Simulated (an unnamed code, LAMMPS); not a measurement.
# Settings and their price: liquid Na2CO3 at 1100 K (174 atoms)

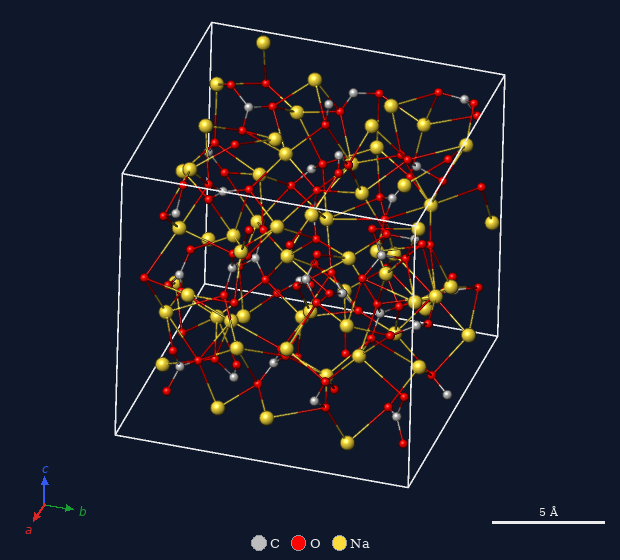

The cell (carbon light grey, oxygen red, sodium yellow). Bonds to atoms that aren't drawn are left out. Some periodic images of atoms are drawn too.

Density of this cell: 1.99 g/cm³. The cell holds 174 atoms: 29 C, 87 O and 58 Na. Its edges and angles: a = 13.697 Å, b = 13.697 Å, c = 13.697 Å, α = 90.0°, β = 90.0°, γ = 90.0°. 58 Na+, 29 CO3 2- placed at random, at 1.99 g/cm³; overlaps pushed apart, then 10 ps at 1500 K with harmonic planar carbonate ions with charges +1 on C and -1 on O; Joung-Cheatham ions (J. Phys. Chem. B 112, 9020 (2008)); charges of ions scaled by 0.8. Snapshot after 20 ps at 1100 K and fixed volume. The starting density is a measured one.

Geometry: as built.

Reference run: Kohn-Sham DFT, PBE, PAW (set soft_2), plane waves (unnamed code), cutoff 420 eV, Γ point, fixed occupations.

| Property | Result |
| --- | --- |
| r.m.s. force component | 2.368 eV/Å |
| pressure | 6.177 GPa |
| gap (highest filled to lowest empty level) | 0.9234 eV |
| SCF cycles | 11 |
| time | 4.4 s on 1 × NVIDIA H100 80GB HBM3 with 6 threads of AMD EPYC 7R13 (Zen 3), shared host |

Q: Estimate how much each variant changes the results, and its time and memory.
- functional HSE06
- functional r2SCAN (500 eV)
- functional LDA
- functional HSE06, support functions
- functional PBE0
- functional PBEsol
- functional B3LYP

Each row is set against the plane-wave reference (Kohn-Sham DFT, PBE, PAW (set soft_2), plane waves; r.m.s. force component 2.37 eV/Å). Times are for 1 × NVIDIA H100 80GB HBM3 with 6 threads of AMD EPYC 7R13 (Zen 3), shared host. The reference's time includes grids, which some other runs skip.

```
                                run  Δ force, r.m.s. (meV/Å)  share of r.m.s. force (%)  Δ pressure (GPa)  Δ gap (eV)  cycles     time  host memory (GiB)  planned on the GPU (GiB)
                          reference                        -                          -                 -           -      11    4.4 s                1.4                       7.1
                   functional HSE06                      420                       17.7             -3.03        1.56      21  2.2 min                8.8                       9.3
         functional r2SCAN (500 eV)                      224                       9.45             -2.67       0.448      11    6.9 s                1.7                       8.5
                     functional LDA                      321                       13.6             -4.83      -0.130      11    4.8 s                1.4                       7.1
functional HSE06, support functions                      425                       17.9             -3.06        1.56      15     31 s                3.4                        17
                    functional PBE0                      422                       17.8             -3.07        2.33      23  2.5 min                8.8                       9.3
                  functional PBEsol                      117                       4.94             -1.70      0.0111      12      5 s                1.4                       7.1
                   functional B3LYP                      319                       13.5             -2.12        1.87      21  2.1 min                8.8                       9.3
```

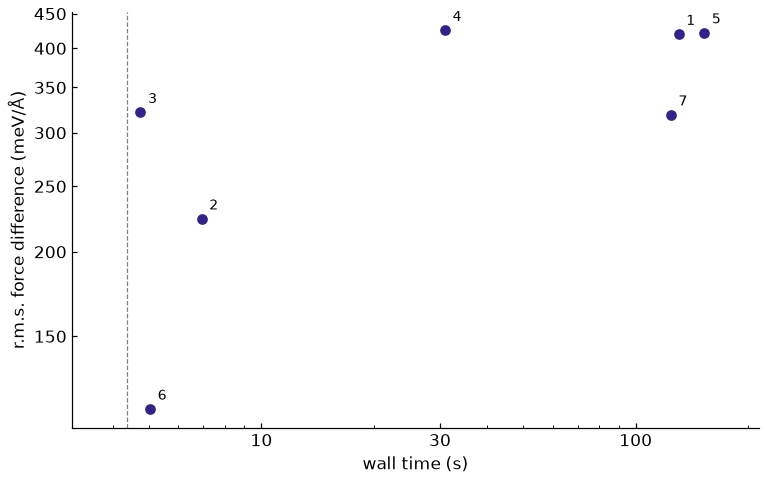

Force difference from the reference against wall time; the dashed line marks the reference's time. Points: 1 functional HSE06; 2 functional r2SCAN (500 eV); 3 functional LDA; 4 functional HSE06, support functions; 5 functional PBE0; 6 functional PBEsol; 7 functional B3LYP.

Among the changes of functional, dispersion, potentials or spin set against this reference that can be judged, functional PBE0 moves the forces most, by 422 meV/Å r.m.s. (18 %). Left aside, for changing more than the model or being in doubt: functional HSE06, support functions (425 meV/Å). The gap changes by +1.56 eV with HSE06. 

[Logs are printed without paths, hosts, clocks, repeated set-up lines and the standing remarks that a program may print on its own settings, such as how far it seeks lower states.]

[Hosts, paths, dates, database ids (printed as entryN), source tags and the programs' standing remarks are cut or masked in the printed files.]
